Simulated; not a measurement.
MoTe₂: single-point calculation

System: MoTe₂ (P6₃/mmc, 6 atoms in the cell).
Method: DFT PBE, scalar-relativistic, plane waves, PAW, no spin polarisation.

The structure derives from a Materials Project entry. It belongs to a series of runs on one base structure; here: band edges sought over the zone. Figures and captions count atoms from 1; the log counts them from 0 in places.

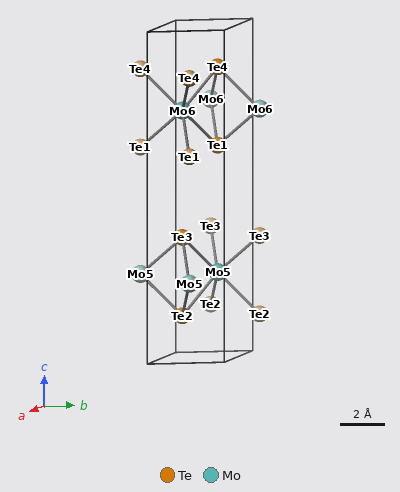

Figure 1. The structure as given in the input (ball-and-stick view of the cell of the calculation, seen slightly off an axis; neighbours outside the cell are drawn fainter; atoms are numbered from 1 in the order of the input).

Input file
```yaml
crystal:
  lattice:
    - [3.5566632399, 0.0, 0.0]
    - [-1.77833162, 3.0801607185, 0.0]
    - [0.0, 0.0, 15.3316106746]
  atoms:
    - { symbol: Te, position: [0.3333333333, 0.6666666667, 0.6320701694] }
    - { symbol: Te, position: [0.6666666667, 0.3333333333, 0.1320701694] }
    - { symbol: Te, position: [0.6666666667, 0.3333333333, 0.3679298306] }
    - { symbol: Te, position: [0.3333333333, 0.6666666667, 0.8679298306] }
    - { symbol: Mo, position: [0.3333333333, 0.6666666667, 0.25] }
    - { symbol: Mo, position: [0.6666666667, 0.3333333333, 0.75] }
basis:
  ecutwfc: 420
  xc_grid: 2
kpoints:
  mp_grid: { grid: [12, 12, 2] }
  band_path: { path: [VBM, CBM], npoints: 2 }
hamiltonian:
  xc: pbe
scf:
  occupations: { method: gaussian, width: 0.01 }
output:
  forces: true
  stress: true
  eigenvalues: true
```

Hardware: 8 threads of Intel Xeon (Sapphire Rapids), 32 GiB of memory available, shared host.

Launch command:
```bash
dft run input.yaml --threads 8 --pin off --max-ram 20480MiB --backend cpu --events-out ev --progress --plain --runs-dir out
```

What the program printed
```
Engine: dft, x86_64-unknown-linux-gnu
Pseudopotentials: kind: paw
Pseudopotential: Te, paw, valence charge 16, recommended cutoff 420 eV (normal), Te.paw
Pseudopotential: Mo, paw, valence charge 14, recommended cutoff 420 eV (normal), Mo.paw
Functional definition: PBE
  parameter kappa = 0.804
  parameter beta = 0.06672455060314922
  exchange = pbe_x(kappa = kappa, mu = beta*pi^2/3)
  correlation = pbe_c(beta = beta)
Crystal: 6 atoms, lattice volume = 167.959 Å³
Basis set: ecut = 420 eV, 3237 PW (Γ), exchange–correlation on 48×48×216 points (8 copies of the dense FFT grid, shifted against one another)
Bands: 56, of which v1, the nominal top of the filled ones, is band 46 counted from 1 (45 counted from 0)
Symmetry: 24 space group operations
Space group: P63/mmc (ITA 194), of the structure as read, at distance tolerance 5.5e-5 Å
k-points: 38 of 288
Non-local potential: Te, projectors of the file, l = 0: 2, l = 1: 2, l = 2: 2, l = 3: 2
Non-local potential: Mo, projectors of the file, l = 0: 3, l = 1: 2, l = 2: 2, l = 3: 1
PAW form: soft (Blöchl's): semilocal exchange-correlation on the pseudo side does not see the compensation charge
PAW one-centre angular grid: Te, 590 points (default); XC on 64 Gauss nodes
PAW one-centre angular grid: Mo, 590 points (default); XC on 64 Gauss nodes
Initial density: superposition of atomic densities (neutral atoms: chi_scale 0, normalization atom), corrected by the library's trained network
Initial wavefunctions: pseudopotential atomic-orbital guess
Functional: x = pbe(κ = 0.804, μ = 0.2195149727645171), c = pbe(β = 0.06672455060314922)
SCF iter   1: F=—  HF=-37833.472728 eV  |F-HF|=—  |Δ(HF+E_count)|=         —  Δρ=4.35e-3  dr2=1.92e-2  ethr=1.77e-3  ⟨swp⟩=7.3  Hψ=8177  notcnv=0
preconditioner: auto → Resta (q_TF=auto, 2.468 Å⁻¹)  ε∞=6.6  [insulator: Δε(μ)=1.033 eV  Ē_g=7.273 eV  σ=0.010 eV  W_gap=1.00  n_scr=54 (ndim 8)  ℏωp=17.2 eV  f_vac=0.113  D(μ)=0.00/eV (n_scr^D=0)  ε∞_Penn≈6.6]
SCF iter   2: F=—  HF=-37833.479824 eV  |F-HF|=—  |Δ(HF+E_count)|=   7.10e-3  Δρ=2.51e-3  dr2=5.42e-3  ethr=2.08e-5  ⟨swp⟩=2.9  Hψ=3581  notcnv=0  defer=112
SCF iter   3: F=—  HF=-37833.482665 eV  |F-HF|=—  |Δ(HF+E_count)|=   2.84e-3  Δρ=1.21e-3  dr2=3.03e-3  ethr=5.89e-6  ⟨swp⟩=2.0  Hψ=2834  notcnv=0  defer=112
SCF iter   4: F=—  HF=-37833.483159 eV  |F-HF|=—  |Δ(HF+E_count)|=   4.94e-4  Δρ=1.51e-4  dr2=6.18e-5  ethr=3.29e-6  ⟨swp⟩=2.0  Hψ=2814  notcnv=0  defer=112
SCF iter   5: F=—  HF=-37833.483199 eV  |F-HF|=—  |Δ(HF+E_count)|=   4.07e-5  Δρ=5.82e-5  dr2=1.34e-5  ethr=6.71e-8  ⟨swp⟩=2.0  Hψ=2667  notcnv=0  defer=112
SCF iter   6: F=—  HF=-37833.483206 eV  |F-HF|=—  |Δ(HF+E_count)|=   6.02e-6  Δρ=1.78e-5  dr2=1.08e-6  ethr=1.46e-8  ⟨swp⟩=2.0  Hψ=2603  notcnv=0  defer=112
SCF iter   7: F=-37833.483206 eV  HF=-37833.483206 eV  |F-HF|=8.88e-8  |Δ(HF+E_count)|=   8.41e-7  Δρ=5.33e-6  dr2=7.77e-8  ethr=1.09e-10  ⟨swp⟩=9.2  Hψ=9043  notcnv=0
SCF 1 converged in 7 iterations: F = -37833.483206 eV  dr2 = 7.77e-8
  greatest PAW one-centre occupation: 0.998 electrons in one spin orbital (limit 2), on the Mo atom at site 5 (counted from 0), in its partial waves of l = 0
NSCF: frozen V_eff on 28 k-points
NSCF: frozen V_eff on 28 k-points
NSCF: frozen V_eff on 28 k-points
NSCF: frozen V_eff on 28 k-points
NSCF: frozen V_eff on 21 k-points
NSCF: frozen V_eff on 3 k-points
NSCF: frozen V_eff on 16 k-points
NSCF: frozen V_eff on 6 k-points
NSCF: frozen V_eff on 16 k-points
NSCF: frozen V_eff on 3 k-points
NSCF: frozen V_eff on 13 k-points
NSCF: frozen V_eff on 3 k-points
NSCF: frozen V_eff on 13 k-points
NSCF: frozen V_eff on 7 k-points
NSCF: frozen V_eff on 7 k-points
NSCF: frozen V_eff on 3 k-points
SCF converged after 7 iterations
Free energy (F): -37833.483206 eV
Harris-Foulkes:  -37833.483206 eV  (|F-HF|=8.88e-8)
Internal energy: -37833.483206 eV  (E = F + TS)
E sigma→0 (E₀):  -37833.483206 eV
Fermi energy:    11.003485 eV
--- Per-component energies (eV) ---
  E_band       = -1311.279204
  E_kinetic    = 1605.468499
  E_local      = -9257.163019  (includes V_loc(G=0)·N_el)
  E_nonlocal   = -952.868170
  E_hartree    = 4989.062322
  E_xc         = -864.039400
  E_vxc        = -874.530758  (∫ρ·V_xc dr)
  E_paw        = -25053.801580  (= ΣΔE_a)
  E_vpaw       = -1810.294938  (= ΣTr[D̂ρ^β])
  E_aug_tail   = -0.000677  (compensation charges beyond the density's cutoff)
  E_ewald      = -8300.141182
  E_smearing   = -0.000000  (= −TS)
  E_closure    = -0.000000  (closes the sum)
  Σ components = -37833.483206   (vs F -37833.483206, Δ=0.00e0)
--- Forces (eV/Å), atoms counted from 1 ---
  atom   1  Te    -0.00000000    -0.00000000    -0.00057469
  atom   2  Te     0.00000000     0.00000000    -0.00057469
  atom   3  Te     0.00000000     0.00000000     0.00057469
  atom   4  Te     0.00000000    -0.00000000     0.00057469
  atom   5  Mo    -0.00000000    -0.00000000     0.00000000
  atom   6  Mo     0.00000000     0.00000000     0.00000000
  max |Σ_I F_I| component: 6.94e-18 eV/Å
--- Stress (GPa, compression-positive) ---
        0.001145      -0.000000       0.000000
       -0.000000       0.001145       0.000000
        0.000000       0.000000       0.007178
  P = ⅓ Tr σ = 0.0032 GPa (0.032 kbar)
--- Band table (eV; the first three rows and the last of 38) ---
  k-point 0: bands = ["-50.2375", "-50.2375", "-26.0592", "-26.0592", "-26.0591", "-26.0591", "-26.0489", "-26.0489", "-26.0489", "-26.0489", "-25.9918", "-25.9918", "-25.9917", "-25.9917", "-25.9814", "-25.9814", "-25.9813", "-25.9813", "-25.9684", "-25.9681", "-25.9598", "-25.9595", "-24.3791", "-24.3790", "-24.2547", "-24.2547", "-24.2547", "-24.2547", "-2.1251", "-2.0324", "-1.2270", "-1.0758", "5.2389", "5.8173", "8.0653", "8.8137", "8.8137", "8.8176", "8.8176", "9.5630", "9.5771", "9.5771", "9.5859", "9.5859", "9.7345", "10.3578", "13.4654", "13.4654", "13.5035", "13.5035", "13.7178", "13.7178", "13.7902", "13.7902", "15.6044", "16.6047"]
  k-point 1: bands = ["-50.2375", "-50.2375", "-26.0592", "-26.0592", "-26.0592", "-26.0592", "-26.0489", "-26.0489", "-26.0489", "-26.0489", "-25.9918", "-25.9918", "-25.9918", "-25.9918", "-25.9813", "-25.9813", "-25.9813", "-25.9813", "-25.9683", "-25.9683", "-25.9597", "-25.9597", "-24.3791", "-24.3791", "-24.2547", "-24.2547", "-24.2547", "-24.2547", "-2.0822", "-2.0822", "-1.1484", "-1.1484", "5.4910", "5.4910", "8.6764", "8.6764", "8.8156", "8.8156", "8.8156", "8.8156", "9.5815", "9.5815", "9.5815", "9.5815", "10.2133", "10.2133", "13.4818", "13.4818", "13.4818", "13.4818", "13.7566", "13.7566", "13.7566", "13.7566", "16.1625", "16.1625"]
  k-point 2: bands = ["-50.2370", "-50.2370", "-26.0585", "-26.0585", "-26.0577", "-26.0577", "-26.0499", "-26.0498", "-26.0477", "-26.0477", "-25.9924", "-25.9922", "-25.9921", "-25.9920", "-25.9831", "-25.9830", "-25.9815", "-25.9814", "-25.9679", "-25.9676", "-25.9591", "-25.9588", "-24.3749", "-24.3749", "-24.2631", "-24.2631", "-24.2562", "-24.2562", "-2.0317", "-1.9395", "-1.1606", "-1.0123", "5.3434", "5.9192", "7.9913", "8.6007", "8.6071", "8.8895", "8.8952", "9.0290", "9.4508", "9.4617", "9.5774", "9.7515", "9.9864", "10.3033", "13.1046", "13.1176", "13.2036", "13.2840", "13.5091", "13.5350", "13.5966", "13.5966", "15.9416", "17.0444"]
  k-point 37: bands = ["-50.2288", "-50.2288", "-26.0616", "-26.0616", "-26.0425", "-26.0425", "-26.0384", "-26.0384", "-26.0379", "-26.0379", "-26.0100", "-26.0100", "-25.9994", "-25.9994", "-25.9864", "-25.9864", "-25.9864", "-25.9864", "-25.9620", "-25.9620", "-25.9486", "-25.9486", "-24.3571", "-24.3571", "-24.3181", "-24.3181", "-24.3103", "-24.3103", "0.1333", "0.1333", "0.3607", "0.3607", "6.0146", "6.0146", "6.1430", "6.1430", "6.7110", "6.7110", "7.3786", "7.3786", "7.6956", "7.6956", "8.7131", "8.7131", "10.4467", "10.4467", "11.5291", "11.5291", "12.3067", "12.3067", "12.9250", "12.9250", "14.2856", "14.2856", "15.4950", "15.4950"]
```

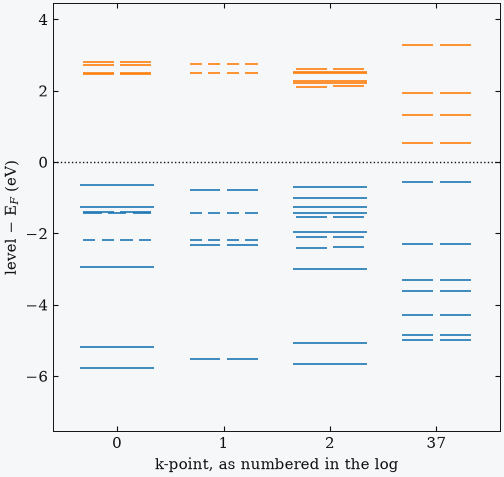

Figure 2. Kohn–Sham levels near the Fermi level (dotted) at the few k-points that the log prints; levels within 0.02 eV of each other stand side by side. Among these points the highest filled and lowest empty levels are 1.08 eV apart; the gap on the full mesh, 1.02 eV, has an edge at a point that isn't printed.

Summary

```csv
quantity,value
outcome,converged
space group (tolerance 0.01 Å),P6₃/mmc (194)
electrons treated,92
free energy,−37833.4832 eV
Fermi energy,11.003 eV
gap on the k-point mesh,1.02 eV
gap on the band path,0.97 eV
pressure,0.00 GPa
largest force (length of the vector),0.001 eV/Å
wall time,8.1 s (CPU time 55 s)
peak memory,0.89 GiB
```
